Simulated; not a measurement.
## Single-point calculation, with input and output: CuPd

- system: CuPd (2 atoms in the cell)
- method: DFT, PBE, plane waves, PAW, no spin polarisation

The structure derives from an entry of the Crystallography Open Database. Figures and captions count atoms from 1; the log counts them from 0 in places.

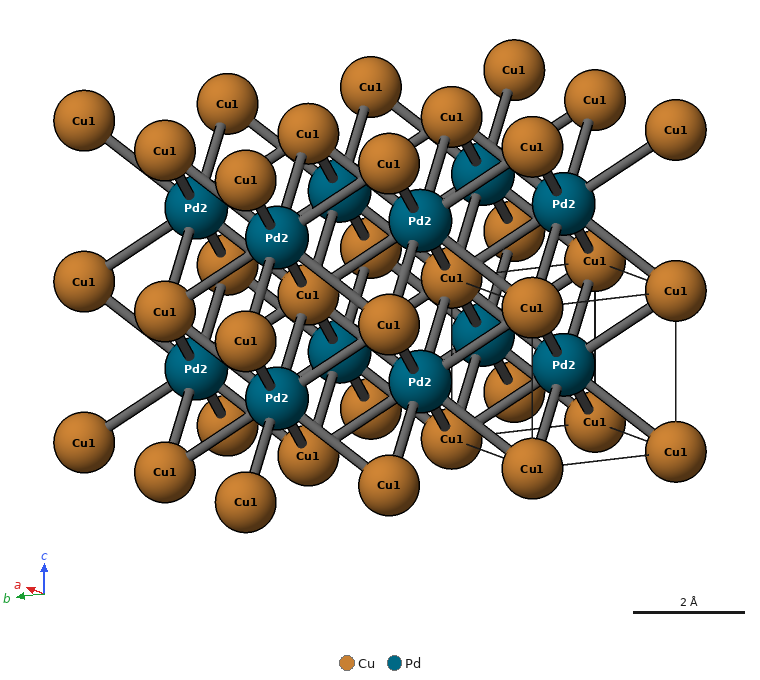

Fig. 1: The input geometry (ball-and-stick view of the cell of the calculation, repeated 2 × 3 × 2, seen at an oblique angle; atoms are numbered from 1 in the order of the input). An atom can appear more than once, as a periodic image.

## Input
```yaml
crystal:
  lattice:
    - [2.9880002139, 0.0, 0.0]
    - [0.0, 2.9880002139, 0.0]
    - [0.0, 0.0, 2.9880002139]
  atoms:
    - { symbol: Cu, position: [0.0, 0.0, 0.0] }
    - { symbol: Pd, position: [0.5, 0.5, 0.5] }
basis:
  ecutwfc: 420
  ecutrho_ratio: 4
kpoints:
  mp_grid: { grid: [12, 12, 12] }
hamiltonian:
  xc: pbe
scf:
  occupations: { method: gaussian, width: 0.05 }
output:
  forces: true
  stress: true
accuracy: low
```

Machine: 4 threads of Arm Neoverse V1, 24 GiB of memory available, shared host.

Run as:
```bash
dft run input.yaml --threads 4 --pin off --max-ram 9216MiB --backend cpu --events-out ev --progress --plain --runs-dir out
```

## The program's output
```
Engine: dft, aarch64-unknown-linux-gnu
Pseudopotentials: kind: paw
Pseudopotential: Cu, paw, valence charge 19, recommended cutoff 420 eV (normal), Cu.paw
Pseudopotential: Pd, paw, valence charge 18, recommended cutoff 420 eV (normal), Pd.paw
Functional definition: PBE
  parameter kappa = 0.804
  parameter beta = 0.06672455060314922
  exchange = pbe_x(kappa = kappa, mu = beta*pi^2/3)
  correlation = pbe_c(beta = beta)
Crystal: 2 atoms, lattice volume = 26.677 Å³
Basis set: ecut = 420 eV, 485 PW (Γ), exchange–correlation on 40×40×40 points (8 copies of the dense FFT grid, shifted against one another)
Bands: 23, of which v1, the nominal top of the filled ones, is band 19 counted from 1 (18 counted from 0)
Symmetry: 48 space group operations
Space group: Pm-3m (ITA 221), of the structure as read, at distance tolerance 3.0e-5 Å
k-points: 84 of 1728
Non-local potential: Cu, projectors of the file, l = 0: 3, l = 1: 2, l = 2: 3, l = 3: 1
Non-local potential: Pd, projectors of the file, l = 0: 2, l = 1: 2, l = 2: 2, l = 3: 1
PAW form: soft (Blöchl's): semilocal exchange-correlation on the pseudo side does not see the compensation charge
PAW one-centre angular grid: Cu, 590 points (default); XC on 64 Gauss nodes
PAW one-centre angular grid: Pd, 590 points (default); XC on 64 Gauss nodes
Initial density: superposition of atomic densities (neutral atoms: chi_scale 0, normalization atom), corrected by the library's trained network
Initial wavefunctions: pseudopotential atomic-orbital guess
Functional: x = pbe(κ = 0.804, μ = 0.2195149727645171), c = pbe(β = 0.06672455060314922)
SCF iter   1: F=—  HF=-13598.249356 eV  |F-HF|=—  |Δ(HF+E_count)|=         —  Δρ=3.90e-3  dr2=4.60e-3  ethr=1.77e-3  ⟨swp⟩=5.7  Hψ=7932  notcnv=0
preconditioner: auto → none  [metal: Δε(μ)=0.026 eV  Ē_g=10.629 eV  σ=0.050 eV  W_gap=0.28  n_scr=6 (ndim 8)  ℏωp=32.9 eV  f_vac=0.000  D(μ)=1.38/eV (n_scr^D=18)  sad-step TF]
SCF iter   2: F=—  HF=-13598.249584 eV  |F-HF|=—  |Δ(HF+E_count)|=   2.28e-4  Δρ=2.40e-3  dr2=2.11e-3  ethr=1.24e-5  ⟨swp⟩=2.1  Hψ=3356  notcnv=0
SCF iter   3: F=—  HF=-13598.249306 eV  |F-HF|=—  |Δ(HF+E_count)|=   2.78e-4  Δρ=8.91e-4  dr2=1.09e-4  ethr=5.69e-6  ⟨swp⟩=2.3  Hψ=2561  notcnv=0
SCF iter   4: F=—  HF=-13598.249279 eV  |F-HF|=—  |Δ(HF+E_count)|=   2.70e-5  Δρ=1.38e-4  dr2=4.94e-6  ethr=2.94e-7  ⟨swp⟩=2.0  Hψ=3006  notcnv=0
SCF iter   5: F=—  HF=-13598.249191 eV  |F-HF|=—  |Δ(HF+E_count)|=   8.80e-5  Δρ=2.03e-5  dr2=6.31e-8  ethr=1.34e-8  ⟨swp⟩=2.7  Hψ=2929  notcnv=0
SCF iter   6: F=-13598.249191 eV  HF=-13598.249191 eV  |F-HF|=4.58e-10  |Δ(HF+E_count)|=   4.79e-8  Δρ=4.65e-6  dr2=2.82e-9  ethr=1.71e-10  ⟨swp⟩=2.8  Hψ=6496  notcnv=0
SCF 1 converged in 6 iterations: F = -13598.249191 eV  dr2 = 2.82e-9
  greatest PAW one-centre occupation: 1.000 electrons in one spin orbital (limit 2), on the Cu atom at site 0 (counted from 0), in its partial waves of l = 0
```

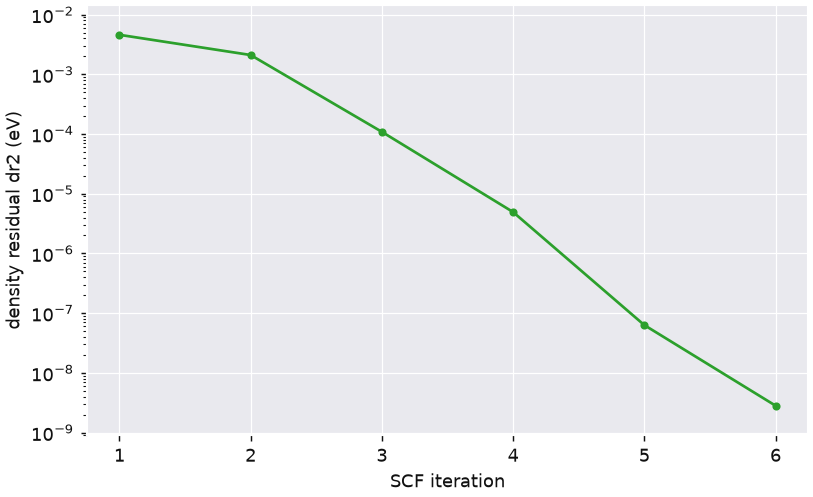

Fig. 2: Convergence of the self-consistent field: density residual dr2 against the SCF iteration. The residual falls at every step.

```
SCF converged after 6 iterations
Free energy (F): -13598.249191 eV
Harris-Foulkes:  -13598.249191 eV  (|F-HF|=4.58e-10)
Internal energy: -13598.247444 eV  (E = F + TS)
E sigma→0 (E₀):  -13598.248317 eV
Entropy (-TS):   -0.001747 eV (-0.873 meV/atom)
Fermi energy:    17.933168 eV
--- Per-component energies (eV) ---
  E_band       = -485.984910
  E_kinetic    = 814.705882
  E_local      = -5889.813053  (includes V_loc(G=0)·N_el)
  E_nonlocal   = 609.014509
  E_hartree    = 2545.890893
  E_xc         = -258.332840
  E_vxc        = -327.338047  (∫ρ·V_xc dr)
  E_paw        = -5414.866429  (= ΣΔE_a)
  E_vpaw       = -784.341001  (= ΣTr[D̂ρ^β])
  E_aug_tail   = 0.000449  (compensation charges beyond the density's cutoff)
  E_ewald      = -6004.846855
  E_smearing   = -0.001747  (= −TS)
  E_closure    = 0.000000  (closes the sum)
  Σ components = -13598.249191   (vs F -13598.249191, Δ=0.00e0)
--- Forces (eV/Å), atoms counted from 1 ---
  atom   1  Cu    -0.00000000     0.00000000    -0.00000000
  atom   2  Pd     0.00000000    -0.00000000    -0.00000000
  max |Σ_I F_I| component: 1.04e-28 eV/Å
--- Stress (GPa, compression-positive) ---
        4.302755      -0.000000       0.000000
       -0.000000       4.302755       0.000000
        0.000000       0.000000       4.302755
  P = ⅓ Tr σ = 4.3028 GPa (43.028 kbar)
```

## Key numbers

```json
{"quantity": "outcome", "value": "converged"}
{"quantity": "space group (tolerance 0.01 Å)", "value": "Pm-3m (221)"}
{"quantity": "electrons treated", "value": "37"}
{"quantity": "free energy", "value": "−13598.2492 eV"}
{"quantity": "Fermi energy", "value": "17.933 eV"}
{"quantity": "pressure", "value": "4.30 GPa"}
{"quantity": "largest force (length of the vector)", "value": "under 0.001 eV/Å"}
{"quantity": "wall time", "value": "0.88 s (CPU time 2.7 s)"}
{"quantity": "peak memory", "value": "0.33 GiB"}
```

## Notes

Settings chosen away from the usual ones: accuracy = "low". These settings are looser than, or depart from, a standard set-up, so the numbers are not reference values for this system. The input asks for low accuracy.
